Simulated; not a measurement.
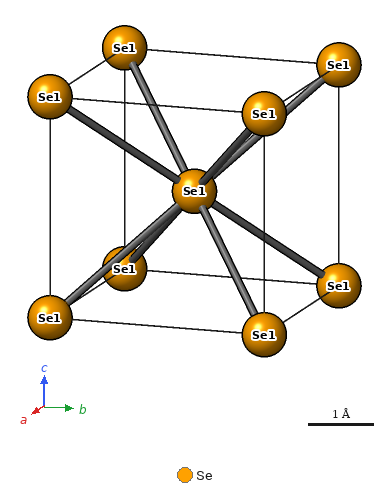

*The structure as given in the input (ball-and-stick view of the cell 2 times as large as that of the calculation, set on its symmetry axes, seen slightly off an axis; atoms are numbered from 1 in the order of the input).*

Near neighbours in the crystal (not all of them lie inside the picture): Se has 8 Se at 3.03 Å.

**Se: single-point calculation**

System: Se (1 atom in the cell).
Method: DFT, PBE, plane waves, PAW, no spin polarisation.

The structure derives from a Materials Project entry. Figures and captions count atoms from 1; the log counts them from 0 in places.

The input:
```yaml
crystal:
  lattice:
    - [-1.7497823718, 1.7497823718, 1.7497823718]
    - [1.7497823718, -1.7497823718, 1.7497823718]
    - [1.7497823718, 1.7497823718, -1.7497823718]
  atoms:
    - { symbol: Se, position: [0.0, 0.0, 0.0] }
basis:
  ecutwfc: 420
kpoints:
  mp_grid: { grid: [8, 8, 8] }
hamiltonian:
  xc: pbe
scf:
  occupations: { method: fermi_dirac, width: 0.15 }
output:
  forces: true
  stress: true
  eigenvalues: true
  write_density: true
  write_potential: true
  elf: true
  volumetric_format: npy
```

Launch command:
```bash
dft run input.yaml --threads 1 --pin off --max-ram 2560MiB --backend cpu --events-out ev --progress --plain --runs-dir out
```

The program's output:
```
Engine: dft, x86_64-unknown-linux-gnu
Pseudopotentials: kind: paw
Pseudopotential: Se, paw, valence charge 16, recommended cutoff 420 eV (normal), Se.paw
Functional definition: PBE
  parameter kappa = 0.804
  parameter beta = 0.06672455060314922
  exchange = pbe_x(kappa = kappa, mu = beta*pi^2/3)
  correlation = pbe_c(beta = beta)
Crystal: 1 atoms, lattice volume = 21.430 Å³
Basis set: ecut = 420 eV, 429 PW (Γ), exchange–correlation on 48×48×48 points (8 copies of the dense FFT grid, shifted against one another)
Bands: 12, of which v1, the nominal top of the filled ones, is band 8 counted from 1 (7 counted from 0)
Symmetry: 48 space group operations
Space group: Im-3m (ITA 229), of the structure as read, at distance tolerance 2.8e-5 Å
k-points: 29 of 512
Non-local potential: Se, projectors of the file, l = 0: 2, l = 1: 2, l = 2: 3, l = 3: 1
PAW form: soft (Blöchl's): semilocal exchange-correlation on the pseudo side does not see the compensation charge
PAW one-centre angular grid: Se, 590 points (default); XC on 64 Gauss nodes
Initial density: superposition of atomic densities (neutral atoms: chi_scale 0, normalization atom), corrected by the library's trained network
Initial wavefunctions: pseudopotential atomic-orbital guess
Functional: x = pbe(κ = 0.804, μ = 0.2195149727645171), c = pbe(β = 0.06672455060314922)
SCF iter   1: F=—  HF=-5468.540125 eV  |F-HF|=—  |Δ(HF+E_count)|=         —  Δρ=1.12e-3  dr2=8.14e-5  ethr=1.77e-3  ⟨swp⟩=5.0  Hψ=2012  notcnv=0
preconditioner: auto → Kerker (q_TF=auto, 2.599 Å⁻¹)  [metal: Δε(μ)=0.115 eV  Ē_g=14.680 eV  σ=0.150 eV  W_gap=0.19  n_scr=12 (ndim 8)  ℏωp=19.6 eV  f_vac=0.000  D(μ)=0.62/eV (n_scr^D=0)]
SCF iter   2: F=—  HF=-5468.540315 eV  |F-HF|=—  |Δ(HF+E_count)|=   1.90e-4  Δρ=6.72e-4  dr2=2.76e-5  ethr=5.08e-7  ⟨swp⟩=2.0  Hψ=812  notcnv=0
SCF iter   3: F=—  HF=-5468.540404 eV  |F-HF|=—  |Δ(HF+E_count)|=   8.93e-5  Δρ=2.93e-4  dr2=5.75e-6  ethr=1.73e-7  ⟨swp⟩=2.0  Hψ=580  notcnv=0
SCF iter   4: F=—  HF=-5468.540424 eV  |F-HF|=—  |Δ(HF+E_count)|=   2.01e-5  Δρ=5.05e-5  dr2=2.06e-7  ethr=3.59e-8  ⟨swp⟩=2.9  Hψ=627  notcnv=0
iter 5 did not close the SCF: its close was put off for the readings that it lacked (scf_convergence_deferred on its scf_iter line)
SCF iter   5: F=-5468.540425 eV  HF=-5468.540425 eV  |F-HF|=2.35e-8  |Δ(HF+E_count)|=   5.55e-7  Δρ=1.29e-5  dr2=1.80e-8  ethr=1.29e-9  ⟨swp⟩=2.6  Hψ=571  notcnv=0
SCF iter   6: F=-5468.540425 eV  HF=-5468.540425 eV  |F-HF|=1.60e-9  |Δ(HF+E_count)|=   2.88e-8  Δρ=3.21e-6  dr2=2.71e-9  ethr=1.12e-10  ⟨swp⟩=4.3  Hψ=1647  notcnv=0
SCF 1 converged in 6 iterations: F = -5468.540425 eV  dr2 = 2.71e-9
  greatest PAW one-centre occupation: 1.000 electrons in one spin orbital (limit 2), on the Se atom at site 0 (counted from 0), in its partial waves of l = 2
SCF converged after 6 iterations
Free energy (F): -5468.540425 eV
Harris-Foulkes:  -5468.540425 eV  (|F-HF|=1.60e-9)
Internal energy: -5468.494786 eV  (E = F + TS)
E sigma→0 (E₀):  -5468.517606 eV
Entropy (-TS):   -0.045638 eV (-45.638 meV/atom)
Fermi energy:    10.178600 eV
--- Per-component energies (eV) ---
  E_band       = -357.022520
  E_kinetic    = 115.710081
  E_local      = -2117.514011  (includes V_loc(G=0)·N_el)
  E_nonlocal   = -593.924371
  E_hartree    = 1059.382763
  E_xc         = -102.968113
  E_vxc        = -96.574117  (∫ρ·V_xc dr)
  E_paw        = -1912.465059  (= ΣΔE_a)
  E_vpaw       = 216.512699  (= ΣTr[D̂ρ^β])
  E_aug_tail   = -0.000589  (compensation charges beyond the density's cutoff)
  E_ewald      = -1916.715489
  E_smearing   = -0.045638  (= −TS)
  E_closure    = 0.000000  (closes the sum)
  Σ components = -5468.540425   (vs F -5468.540425, Δ=0.00e0)
--- Forces (eV/Å), atoms counted from 1 ---
  atom   1  Se     0.00000000     0.00000000    -0.00000000
  max |Σ_I F_I| component: 1.25e-30 eV/Å
--- Stress (GPa, compression-positive) ---
       -3.750562      -0.000000      -0.000000
        0.000000      -3.750562       0.000000
        0.000000       0.000000      -3.750562
  P = ⅓ Tr σ = -3.7506 GPa (-37.506 kbar)
--- Band table (eV; the first three rows and the last of 29) ---
  k-point 0: bands = ["-38.1275", "-38.1275", "-38.1275", "-38.1216", "-38.1216", "-5.4271", "12.9382", "12.9382", "12.9382", "20.7012", "22.6155", "22.6155"]
  k-point 1: bands = ["-38.1277", "-38.1267", "-38.1255", "-38.1220", "-38.1218", "-5.1230", "11.2405", "12.3828", "12.8356", "20.9231", "21.5282", "22.7935"]
  k-point 2: bands = ["-38.1284", "-38.1253", "-38.1224", "-38.1221", "-38.1208", "-4.2563", "8.1370", "11.3375", "12.5792", "18.9440", "20.0165", "24.5087"]
  k-point 28: bands = ["-38.1284", "-38.1284", "-38.1153", "-38.1153", "-38.1153", "-0.2409", "7.2175", "7.2175", "7.2175", "14.5889", "14.5889", "32.5868"]
```

Summary:

```csv
quantity,value
outcome,converged
space group (tolerance 0.01 Å),Im-3m (229)
electrons treated,16
free energy,−5468.5404 eV
Fermi energy,10.179 eV
gap on the k-point mesh,none (metallic)
pressure,−3.75 GPa
largest force (length of the vector),under 0.001 eV/Å
hardware,"1 thread of INTEL XEON PLATINUM @ 2.10GHz (Emerald Rapids), 24 GiB of memory available, shared host"
wall time,0.65 s
peak memory,0.33 GiB
```

Notes:

Settings chosen away from the usual ones: volume x 1.06. These settings are looser than, or depart from, a standard set-up, so the numbers are not reference values for this system. Results for this metal are sensitive to the k-point mesh.
